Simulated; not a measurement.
**Geometry relaxation, with input and output: TiO₂ (part 1 of 2)**

System: TiO₂ (P6₄22, 9 atoms in the cell).
Method: DFT PBEsol, scalar-relativistic, plane waves, PAW, no spin polarisation.

The structure was made by swapping elements on the sites of another compound; it need not be a known phase. It belongs to a series of runs on one base structure; here: Si -> Ti on all its sites, cell and atoms relaxed.

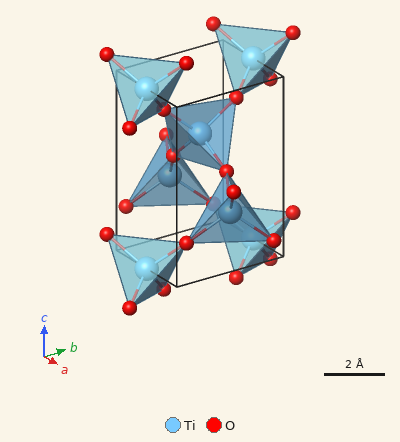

Fig. 1: The structure as given in the input (polyhedral view of the cell of the calculation, seen slightly off an axis; polyhedra are completed across the faces of the cell). An atom can appear more than once, as a periodic image.

The input:
```yaml
crystal:
  lattice:
    - [5.6973632461, 0.0, 0.0]
    - [-2.8486816231, 4.9340613058, 0.0]
    - [0.0, 0.0, 6.2335950762]
  atoms:
    - { symbol: Ti, position: [0.0, 0.5, 0.3333333333] }
    - { symbol: Ti, position: [0.5, 0.5, 0.6666666667] }
    - { symbol: Ti, position: [0.5, 0.0, 0.0] }
    - { symbol: O, position: [0.5845091966, 0.7922545983, 0.8333333333] }
    - { symbol: O, position: [0.7922545983, 0.5845091966, 0.5] }
    - { symbol: O, position: [0.7922545983, 0.2077454017, 0.1666666667] }
    - { symbol: O, position: [0.4154908034, 0.2077454017, 0.8333333333] }
    - { symbol: O, position: [0.2077454017, 0.4154908034, 0.5] }
    - { symbol: O, position: [0.2077454017, 0.7922545983, 0.1666666667] }
basis:
  ecutwfc: 420
kpoints:
  mp_grid: { grid: [6, 6, 4] }
hamiltonian:
  xc: pbesol
scf:
  occupations: { method: gaussian, width: 0.02 }
output:
  forces: true
  stress: true
  eigenvalues: true
relax:
  adjacent_minimum: "off"
  f_tol: 0.01
  max_steps: 60
  cell: { stress_tol: 0.1 }
```

Hardware: 2 threads of Arm Neoverse V2, 24 GiB of memory available, shared host.

Run as:
```bash
dft run input.yaml --threads 2 --pin off --max-ram 5120MiB --backend cpu --events-out ev --progress --plain --runs-dir out
```

The program's output:
```
Engine: dft, aarch64-unknown-linux-gnu
Pseudopotentials: kind: paw
Pseudopotential: Ti, paw, valence charge 12, recommended cutoff 420 eV (normal), Ti.paw
Pseudopotential: O, paw, valence charge 6, recommended cutoff 420 eV (normal), O.paw
Functional definition: PBEsol
  exchange = pbesol_x
  correlation = pbesol_c
Crystal: 9 atoms, lattice volume = 175.233 Å³
Basis set: ecut = 420 eV, 3465 PW (Γ), exchange–correlation on 80×80×90 points (8 copies of the dense FFT grid, shifted against one another)
Bands: 45, of which v1, the nominal top of the filled ones, is band 36 counted from 1 (35 counted from 0)
Symmetry: 12 space group operations
Space group: P6422 (ITA 181), of the structure as read, at distance tolerance 5.6e-5 Å
k-points: 21 of 144 (time reversal used)
Non-local potential: Ti, projectors of the file, l = 0: 3, l = 1: 2, l = 2: 3, l = 3: 1
Non-local potential: O, projectors of the file, l = 0: 2, l = 1: 2, l = 2: 1
PAW form: soft (Blöchl's): semilocal exchange-correlation on the pseudo side does not see the compensation charge
PAW frozen core: Ti, regenerated for the run's functional, and the local potential with it (the file was generated under x = pbe(κ = 0.804, μ = 0.2195149727645171), c = pbe(β = 0.06672455060314922))
PAW frozen core: O, regenerated for the run's functional, and the local potential with it (the file was generated under x = pbe(κ = 0.804, μ = 0.2195149727645171), c = pbe(β = 0.06672455060314922))
PAW one-centre angular grid: Ti, 590 points (default); XC on 64 Gauss nodes
PAW one-centre angular grid: O, 110 points (default); XC on 64 Gauss nodes
Initial density: superposition of atomic densities (neutral atoms: chi_scale 0, normalization atom), corrected by the library's trained network
Initial wavefunctions: pseudopotential atomic-orbital guess
Functional: x = pbesol(κ = 0.804, μ = 0.12345679012345678), c = pbesol(β = 0.046)
SCF iter   1: F=—  HF=-10798.487290 eV  |F-HF|=—  |Δ(HF+E_count)|=         —  Δρ=1.16e-2  dr2=2.14e-1  ethr=1.77e-3  ⟨swp⟩=5.5  Hψ=3700  notcnv=0
preconditioner: auto → Resta (q_TF=auto, 2.352 Å⁻¹)  ε∞=4.8  [insulator: Δε(μ)=3.263 eV  Ē_g=9.905 eV  σ=0.020 eV  W_gap=1.00  n_scr=28 (ndim 8)  ℏωp=19.4 eV  f_vac=0.336  D(μ)=0.00/eV (n_scr^D=0)  ε∞_Penn≈4.8]
SCF iter   2: F=—  HF=-10798.465700 eV  |F-HF|=—  |Δ(HF+E_count)|=   2.16e-2  Δρ=7.50e-3  dr2=8.64e-2  ethr=2.97e-4  ⟨swp⟩=2.5  Hψ=1751  notcnv=0  defer=65
SCF iter   3: F=—  HF=-10798.449643 eV  |F-HF|=—  |Δ(HF+E_count)|=   1.61e-2  Δρ=1.43e-3  dr2=2.05e-3  ethr=1.20e-4  ⟨swp⟩=2.1  Hψ=1385  notcnv=0  defer=65
SCF iter   4: F=—  HF=-10798.450227 eV  |F-HF|=—  |Δ(HF+E_count)|=   5.84e-4  Δρ=2.94e-4  dr2=2.29e-4  ethr=2.85e-6  ⟨swp⟩=2.0  Hψ=1760  notcnv=0  defer=65
SCF iter   5: F=—  HF=-10798.450328 eV  |F-HF|=—  |Δ(HF+E_count)|=   1.01e-4  Δρ=1.66e-4  dr2=5.27e-5  ethr=3.18e-7  ⟨swp⟩=2.0  Hψ=1226  notcnv=0  defer=65
SCF iter   6: F=—  HF=-10798.450364 eV  |F-HF|=—  |Δ(HF+E_count)|=   3.60e-5  Δρ=2.42e-5  dr2=2.53e-6  ethr=7.32e-8  ⟨swp⟩=2.5  Hψ=1533  notcnv=0  defer=65
SCF iter   7: F=—  HF=-10798.450368 eV  |F-HF|=—  |Δ(HF+E_count)|=   3.34e-6  Δρ=1.30e-5  dr2=3.36e-7  ethr=3.51e-9  ⟨swp⟩=2.0  Hψ=1329  notcnv=0  defer=65
SCF iter   8: F=-10798.450368 eV  HF=-10798.450368 eV  |F-HF|=1.27e-8  |Δ(HF+E_count)|=   2.64e-7  Δρ=1.10e-6  dr2=3.91e-9  ethr=1.39e-10  ⟨swp⟩=9.4  Hψ=3579  notcnv=0
SCF 1 converged in 8 iterations: F = -10798.450368 eV  dr2 = 3.91e-9
  greatest PAW one-centre occupation: 0.999 electrons in one spin orbital (limit 2), on the Ti atom at site 2 (counted from 0), in its partial waves of l = 0
relax step   1: F+E_penalty+E_count = -10798.45036785 eV  Δ(F+E_penalty+E_count) = +0.000e0 eV  max|allowed force component| = 2.962e-1 eV/Å  Δτ_max = 0.0000 Å  P = -0.939 GPa  Ω = 175.233 Å³  (8 SCF iters, dr2 threshold 1.00e-7 eV, accepted)
Crystal: 9 atoms, lattice volume = 175.560 Å³
Basis set: ecut = 420 eV, 3489 PW (Γ), exchange–correlation on 80×80×90 points (8 copies of the dense FFT grid, shifted against one another)
Initial density: handed on by an earlier stage of this run
Initial wavefunctions: those handed on with the density
iter 1 solved again at ethr=2.40e-6 eV; its pass at ethr=3.10e-3 eV (dr2=1.73e-3 eV) is discarded
SCF iter   1: F=—  HF=-10798.476256 eV  |F-HF|=—  |Δ(HF+E_count)|=         —  Δρ=1.07e-3  dr2=1.90e-3  ethr=2.40e-6  ⟨swp⟩=3.0  Hψ=4827  notcnv=0
preconditioner: auto → Resta (q_TF=auto, 2.352 Å⁻¹)  ε∞=4.7  [insulator: Δε(μ)=3.443 eV  Ē_g=10.055 eV  σ=0.020 eV  W_gap=1.00  n_scr=28 (ndim 8)  ℏωp=19.4 eV  f_vac=0.340  D(μ)=0.00/eV (n_scr^D=0)  ε∞_Penn≈4.7]
SCF iter   2: F=—  HF=-10798.475922 eV  |F-HF|=—  |Δ(HF+E_count)|=   3.34e-4  Δρ=5.80e-4  dr2=6.68e-4  ethr=2.40e-6  ⟨swp⟩=1.0  Hψ=945  notcnv=0
SCF iter   3: F=—  HF=-10798.475781 eV  |F-HF|=—  |Δ(HF+E_count)|=   1.41e-4  Δρ=2.01e-4  dr2=7.46e-5  ethr=9.28e-7  ⟨swp⟩=2.0  Hψ=1296  notcnv=0
SCF iter   4: F=—  HF=-10798.475774 eV  |F-HF|=—  |Δ(HF+E_count)|=   6.50e-6  Δρ=1.36e-4  dr2=3.70e-5  ethr=1.04e-7  ⟨swp⟩=2.0  Hψ=1449  notcnv=0
SCF iter   5: F=—  HF=-10798.475771 eV  |F-HF|=—  |Δ(HF+E_count)|=   3.69e-6  Δρ=3.54e-5  dr2=4.30e-6  ethr=5.14e-8  ⟨swp⟩=2.0  Hψ=1122  notcnv=0
SCF iter   6: F=-10798.475774 eV  HF=-10798.475773 eV  |F-HF|=4.23e-7  |Δ(HF+E_count)|=   2.51e-6  Δρ=1.03e-5  dr2=3.99e-7  ethr=1.25e-9  ⟨swp⟩=3.6  Hψ=3469  notcnv=0
SCF 2 converged in 6 iterations: F = -10798.475774 eV  dr2 = 3.99e-7
relax step   2: F+E_penalty+E_count = -10798.47577362 eV  Δ(F+E_penalty+E_count) = -2.541e-2 eV  max|allowed force component| = 1.633e-1 eV/Å  Δτ_max = 0.0198 Å  P = -0.377 GPa  Ω = 175.560 Å³  energy of the carried Pulay correction = -8.693e-4 eV  (6 SCF iters, dr2 threshold 9.00e-7 eV, accepted)
Crystal: 9 atoms, lattice volume = 176.903 Å³
iter 1 solved again at ethr=5.45e-6 eV; its pass at ethr=3.10e-3 eV (dr2=3.92e-3 eV) is discarded
SCF iter   1: F=—  HF=-10798.485912 eV  |F-HF|=—  |Δ(HF+E_count)|=         —  Δρ=1.50e-3  dr2=3.95e-3  ethr=5.45e-6  ⟨swp⟩=2.7  Hψ=4961  notcnv=0
preconditioner: auto → Resta (q_TF=auto, 2.349 Å⁻¹)  ε∞=4.7  [insulator: Δε(μ)=3.421 eV  Ē_g=10.068 eV  σ=0.020 eV  W_gap=1.00  n_scr=28 (ndim 8)  ℏωp=19.3 eV  f_vac=0.347  D(μ)=0.00/eV (n_scr^D=0)  ε∞_Penn≈4.7]
SCF iter   2: F=—  HF=-10798.485293 eV  |F-HF|=—  |Δ(HF+E_count)|=   6.19e-4  Δρ=8.89e-4  dr2=1.48e-3  ethr=5.45e-6  ⟨swp⟩=1.0  Hψ=945  notcnv=0
SCF iter   3: F=—  HF=-10798.485276 eV  |F-HF|=—  |Δ(HF+E_count)|=   1.70e-5  Δρ=1.05e-3  dr2=1.95e-3  ethr=2.05e-6  ⟨swp⟩=2.0  Hψ=1631  notcnv=0
SCF iter   4: F=—  HF=-10798.484917 eV  |F-HF|=—  |Δ(HF+E_count)|=   3.59e-4  Δρ=1.22e-4  dr2=3.17e-5  ethr=2.05e-6  ⟨swp⟩=2.0  Hψ=1510  notcnv=0
SCF iter   5: F=—  HF=-10798.484990 eV  |F-HF|=—  |Δ(HF+E_count)|=   7.31e-5  Δρ=8.31e-5  dr2=1.27e-5  ethr=4.40e-8  ⟨swp⟩=2.1  Hψ=1491  notcnv=0
SCF iter   6: F=-10798.484992 eV  HF=-10798.484991 eV  |F-HF|=7.98e-7  |Δ(HF+E_count)|=   8.57e-7  Δρ=1.35e-5  dr2=3.92e-7  ethr=1.25e-9  ⟨swp⟩=3.4  Hψ=3739  notcnv=0
SCF 3 converged in 6 iterations: F = -10798.484992 eV  dr2 = 3.92e-7
relax step   3: F+E_penalty+E_count = -10798.48499187 eV  Δ(F+E_penalty+E_count) = -9.218e-3 eV  max|allowed force component| = 7.568e-3 eV/Å  Δτ_max = 0.0294 Å  P = -0.177 GPa  Ω = 176.903 Å³  energy of the carried Pulay correction = -4.429e-3 eV  (6 SCF iters, dr2 threshold 9.00e-7 eV, accepted)
Crystal: 9 atoms, lattice volume = 176.551 Å³
iter 1 solved again at ethr=2.31e-7 eV; its pass at ethr=3.10e-3 eV (dr2=1.66e-4 eV) is discarded
SCF iter   1: F=—  HF=-10798.486062 eV  |F-HF|=—  |Δ(HF+E_count)|=         —  Δρ=2.51e-4  dr2=1.14e-4  ethr=2.31e-7  ⟨swp⟩=2.0  Hψ=4599  notcnv=0
preconditioner: auto → Resta (q_TF=auto, 2.349 Å⁻¹)  ε∞=4.7  [insulator: Δε(μ)=3.435 eV  Ē_g=10.082 eV  σ=0.020 eV  W_gap=1.00  n_scr=28 (ndim 8)  ℏωp=19.4 eV  f_vac=0.344  D(μ)=0.00/eV (n_scr^D=0)  ε∞_Penn≈4.7]
SCF iter   2: F=—  HF=-10798.486042 eV  |F-HF|=—  |Δ(HF+E_count)|=   1.96e-5  Δρ=1.09e-4  dr2=3.37e-5  ethr=1.58e-7  ⟨swp⟩=2.0  Hψ=1436  notcnv=0
SCF iter   3: F=—  HF=-10798.486074 eV  |F-HF|=—  |Δ(HF+E_count)|=   3.15e-5  Δρ=7.94e-5  dr2=1.41e-5  ethr=4.68e-8  ⟨swp⟩=2.1  Hψ=1270  notcnv=0
SCF iter   4: F=—  HF=-10798.486072 eV  |F-HF|=—  |Δ(HF+E_count)|=   1.28e-6  Δρ=2.59e-5  dr2=2.07e-6  ethr=1.96e-8  ⟨swp⟩=2.0  Hψ=1319  notcnv=0
SCF iter   5: F=—  HF=-10798.486074 eV  |F-HF|=—  |Δ(HF+E_count)|=   1.38e-6  Δρ=6.91e-6  dr2=1.11e-7  ethr=2.87e-9  ⟨swp⟩=2.0  Hψ=1267  notcnv=0
SCF iter   6: F=-10798.486074 eV  HF=-10798.486074 eV  |F-HF|=1.67e-8  |Δ(HF+E_count)|=   3.37e-7  Δρ=1.33e-6  dr2=3.88e-9  ethr=1.23e-10  ⟨swp⟩=4.2  Hψ=2968  notcnv=0
SCF 4 converged in 6 iterations: F = -10798.486074 eV  dr2 = 3.88e-9
relax step   4: F+E_penalty+E_count = -10798.48607411 eV  Δ(F+E_penalty+E_count) = -1.082e-3 eV  max|allowed force component| = 1.617e-3 eV/Å  Δτ_max = 0.0007 Å  P = +0.040 GPa  Ω = 176.551 Å³  energy of the carried Pulay correction = -3.497e-3 eV  (6 SCF iters, dr2 threshold 8.88e-8 eV, accepted)
Initial wavefunctions: pseudopotential atomic-orbital guess (no wavefunctions were taken with the density)
iter 1 solved again at ethr=1.27e-8 eV; its pass at ethr=3.10e-3 eV (dr2=9.17e-6 eV) is discarded
SCF iter   1: F=—  HF=-10798.489463 eV  |F-HF|=—  |Δ(HF+E_count)|=         —  Δρ=6.80e-5  dr2=9.27e-7  ethr=1.27e-8  ⟨swp⟩=3.8  Hψ=6589  notcnv=0
preconditioner: auto → Resta (q_TF=auto, 2.349 Å⁻¹)  ε∞=4.7  [insulator: Δε(μ)=3.436 eV  Ē_g=10.082 eV  σ=0.020 eV  W_gap=1.00  n_scr=28 (ndim 8)  ℏωp=19.4 eV  f_vac=0.345  D(μ)=0.00/eV (n_scr^D=0)  ε∞_Penn≈4.7]
SCF iter   2: F=—  HF=-10798.489646 eV  |F-HF|=—  |Δ(HF+E_count)|=   1.83e-4  Δρ=3.36e-5  dr2=4.01e-7  ethr=1.29e-9  ⟨swp⟩=2.0  Hψ=1449  notcnv=0
SCF iter   3: F=—  HF=-10798.489685 eV  |F-HF|=—  |Δ(HF+E_count)|=   3.92e-5  Δρ=1.75e-5  dr2=1.41e-7  ethr=5.57e-10  ⟨swp⟩=2.0  Hψ=1287  notcnv=0
SCF iter   4: F=—  HF=-10798.489695 eV  |F-HF|=—  |Δ(HF+E_count)|=   9.80e-6  Δρ=2.33e-6  dr2=2.47e-9  ethr=1.96e-10  ⟨swp⟩=2.0  Hψ=1309  notcnv=0
SCF iter   5: F=-10798.489695 eV  HF=-10798.489695 eV  |F-HF|=1.38e-9  |Δ(HF+E_count)|=   1.27e-7  Δρ=2.88e-7  dr2=7.92e-11  ethr=1.00e-12  ⟨swp⟩=5.3  Hψ=3184  notcnv=0
SCF 5 converged in 5 iterations: F = -10798.489695 eV  dr2 = 7.92e-11
relax step   5: F+E_penalty+E_count = -10798.48969512 eV  Δ(F+E_penalty+E_count) = -3.621e-3 eV  max|allowed force component| = 1.678e-3 eV/Å  Δτ_max = 0.0000 Å  P = +0.077 GPa  Ω = 176.551 Å³  stress off target by 9.22e-2 GPa  SCF on the basis re-selected at this cell (its energy is not comparable with the rows above)  (5 SCF iters)
```

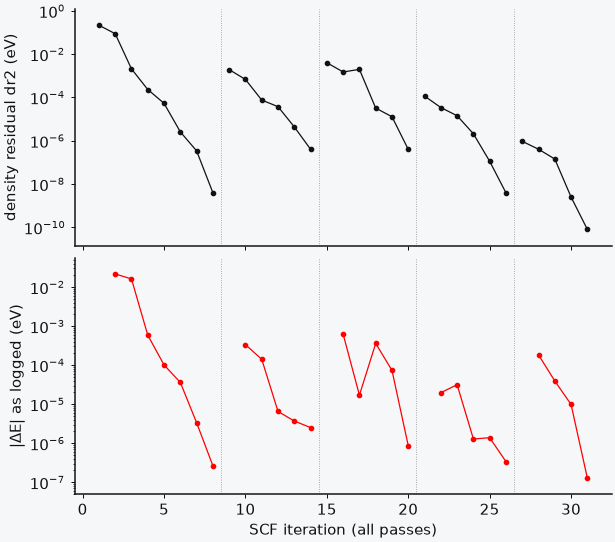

Fig. 2: Convergence of the self-consistent field: density residual dr2 and size of the energy change against the SCF iteration. The dotted lines part the SCF passes of the relaxation: geometry steps, rejected trials and re-solves on a re-selected basis. The 5 passes take 5 to 8 iterations each, 31 in all.

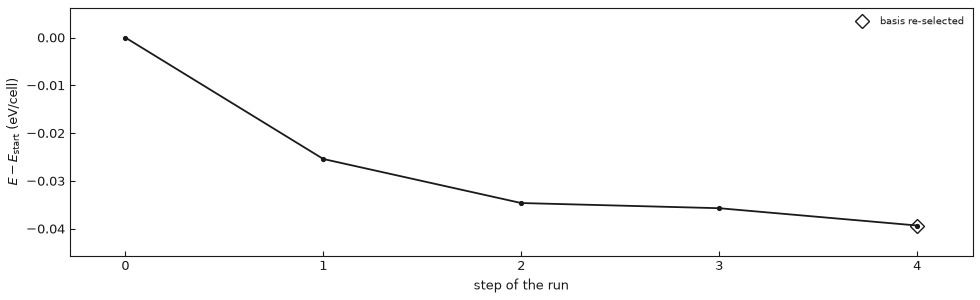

Fig. 3: Progress of the relaxation, step by step (the first geometry is step 0 here and step 1 in the log).

The PBEsol cell relaxation behind this (9 atoms in its input) took 32 s on 2 threads of Arm Neoverse V2. The machine was shared, and the program was a development build.
